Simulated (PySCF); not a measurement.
**SnH2 (SMILES [H][Sn][H]): PBE/STO-3G**

Aim: the vertical singlet–triplet gap of SnH2 at PBE/STO-3G, from 2 runs. The job is set up through a Python script.

Program for the calculation: PySCF 2.14.0.

10 further runs of the same task are left out: 1 that didn't finish, 9 set aside as unsound or not needed.

## (1) Starting point

SnH2: 3 atoms, total charge 0, spin state singlet. SMILES: `[H][Sn][H]`. Geometry: a GFN2-xTB relaxation, a rough one for these elements and not checked as a minimum.

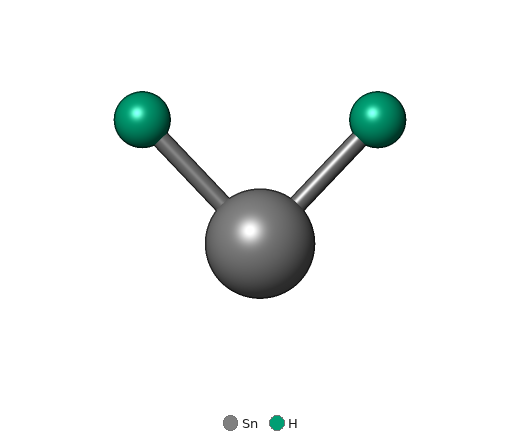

Viewed from a chosen angle; tin grey, hydrogen teal.

## (2) The energy at PBE/STO-3G

The input, run.py:

```python
# SnH2
from pyscf import gto, dft

system = gto.Mole()
system.atom = '''
Sn     0.009751    -0.016743    -1.644194
H      2.336609    -0.033580     0.836790
H     -2.346360     0.050323     0.807404
'''
system.max_memory = 1860
system.unit = 'bohr'
system.verbose = 3
system.basis = 'sto-3g'
system.build()

mf = dft.RKS(system)
mf.xc = 'pbe'
mf.conv_tol = 1e-10
mf.grids.level = 5
mf.kernel()
if not mf.converged:
    mf = mf.newton().run(mf.mo_coeff, mf.mo_occ)

e_final = mf.e_tot
print('Final energy', e_final)
```

Launch:

```bash
$ OMP_NUM_THREADS=1 python run.py
```

The program printed:

```text
converged SCF energy = -5965.81104012
Final energy -5965.811040120002
```

Run time: 1.3 s. Hardware: 1 thread of AMD EPYC 9R45 (Zen 5), shared host; peak memory 0.22 GiB.

## (3) The triplet, same level

The input, input.py:

```python
from pyscf import gto, dft

molecule = gto.Mole()
molecule.atom = '''
Sn     0.009751    -0.016743    -1.644194
H      2.336609    -0.033580     0.836790
H     -2.346360     0.050323     0.807404
'''
molecule.max_memory = 1860
molecule.unit = 'bohr'
molecule.spin = 2
molecule.basis = 'sto-3g'
molecule.verbose = 4
molecule.charge = 0
molecule.build()

ks = dft.UKS(molecule)
ks.xc = 'pbe'
ks.conv_tol = 1e-10
ks.grids.level = 5
ks.kernel()
if not ks.converged:
    ks = ks.newton().run(ks.mo_coeff, ks.mo_occ)

e_tot = ks.e_tot
print('Final energy', e_tot)
```

Launch:

```bash
$ OMP_NUM_THREADS=1 python input.py
```

The program printed:

```text
PySCF version 2.14.0

[INPUT] num. atoms = 3
[INPUT] num. electrons = 52
[INPUT] charge = 0
[INPUT] spin (= nelec alpha-beta = 2S) = 2
[INPUT] symmetry False subgroup None
[INPUT] Mole.unit = bohr
[INPUT] Symbol           X                Y                Z      unit          X                Y                Z       unit  Magmom
[INPUT]  1 Sn     0.005160006984  -0.008860014042  -0.870069995131 AA    0.009751000000  -0.016743000000  -1.644194000000 Bohr   0.0
[INPUT]  2 H      1.236480233631  -0.017769770743   0.442810198326 AA    2.336609000000  -0.033580000000   0.836790000000 Bohr   0.0
[INPUT]  3 H     -1.241640240614   0.026629784785   0.427259796806 AA   -2.346360000000   0.050323000000   0.807404000000 Bohr   0.0

nuclear repulsion = 29.6151434642835
number of shells = 13
number of NR pGTOs = 87
number of NR cGTOs = 29
basis = sto-3g
ecp = {}

******** <class 'pyscf.dft.uks.UKS'> ********
method = UKS
initial guess = minao
damping factor = 0
level_shift factor = 0
DIIS = <class 'pyscf.scf.diis.CDIIS'>
diis_start_cycle = 1
diis_space = 8
diis_damp = 0
SCF conv_tol = 1e-10
SCF conv_tol_grad = None
SCF max_cycles = 50
direct_scf = True
direct_scf_tol = 1e-13
number electrons alpha = 27  beta = 25
XC library pyscf.dft.libxc version 7.0.0
    S. Lehtola, C. Steigemann, M. J.T. Oliveira, and M. A.L. Marques.,  SoftwareX 7, 1–5 (2018)
XC functionals = pbe
    J. P. Perdew, K. Burke, and M. Ernzerhof.,  Phys. Rev. Lett. 77, 3865 (1996)
    J. P. Perdew, K. Burke, and M. Ernzerhof.,  Phys. Rev. Lett. 78, 1396 (1997)
    J. P. Perdew, K. Burke, and M. Ernzerhof.,  Phys. Rev. Lett. 77, 3865 (1996)
    J. P. Perdew, K. Burke, and M. Ernzerhof.,  Phys. Rev. Lett. 78, 1396 (1997)
radial grids:
    Treutler-Ahlrichs [JCP 102, 346 (1995); DOI:10.1063/1.469408] (M4) radial grids

becke partition: Becke, JCP 88, 2547 (1988); DOI:10.1063/1.454033
pruning grids: <function nwchem_prune>
grids dens level: 5
symmetrized grids: False
atomic radii adjust function: <function treutler_atomic_radii_adjust>
small_rho_cutoff = 0
Set gradient conv threshold to 1e-05
tot grids = 94088
init E= -5949.44220243464
[... the frontier-level lines of each cycle are left out ...]


cycle= 1 E= -5965.71148649242  delta_E= -16.3  |g|= 0.238  |ddm|= 1.63


cycle= 2 E= -5965.71687376992  delta_E= -0.00539  |g|= 0.19  |ddm|=  0.9


cycle= 3 E= -5965.76265760656  delta_E= -0.0458  |g|= 0.0348  |ddm|= 0.545


cycle= 4 E= -5965.76427935194  delta_E= -0.00162  |g|= 0.00128  |ddm|= 0.0851


cycle= 5 E= -5965.76428321211  delta_E= -3.86e-06  |g|= 0.000358  |ddm|= 0.00531


cycle= 6 E= -5965.76428365339  delta_E= -4.41e-07  |g|= 0.000103  |ddm|= 0.00212


cycle= 7 E= -5965.76428367321  delta_E= -1.98e-08  |g|= 3.97e-05  |ddm|= 0.000506


cycle= 8 E= -5965.76428367554  delta_E= -2.32e-09  |g|= 8.66e-07  |ddm|= 0.000132


cycle= 9 E= -5965.76428367552  delta_E= 1.36e-11  |g|= 8.92e-08  |ddm|= 2.81e-06


Extra cycle  E= -5965.76428367554  delta_E= -1.36e-11  |g|= 1.04e-07  |ddm|= 4.57e-07
converged SCF energy = -5965.76428367554  <S^2> = 2.0019679  2S+1 = 3.0013116
Final energy -5965.764283675537
```

Wall time 2.1 s (1 thread of AMD EPYC 9R45 (Zen 5), shared host); peak memory 0.22 GiB.

## (4) Results

At PBE/STO-3G:

| quantity | value |
| --- | --- |
| singlet: total energy | -5965.81104 Eh |
| singlet: dipole moment | 0.11 D |
| singlet: HOMO energy | -2.13 eV |
| singlet: LUMO energy | -0.42 eV |
| singlet: HOMO–LUMO gap | 1.71 eV |
| triplet: total energy | -5965.76428 Eh |
| triplet: dipole moment | 1.59 D |
| triplet: HOMO energy (highest over α and β) | -0.81 eV |
| triplet: ⟨S²⟩ | 2.002 |
| vertical energy of the triplet above the singlet | 1.272 eV |

In words: At this shape the triplet lies 1.27 eV (123 kJ/mol) above the singlet. In a minimal basis such a difference can be off by several eV, whatever the method. Mulliken charges (singlet) run from -0.17 on H2 to +0.34 on Sn1; they depend strongly on the basis. Relativity is left out (singlet) although the molecule holds a heavy atom. Mulliken charges (triplet) run from -0.12 on H2 to +0.23 on Sn1; they depend strongly on the basis. Relativity is left out (triplet) although the molecule holds a heavy atom.
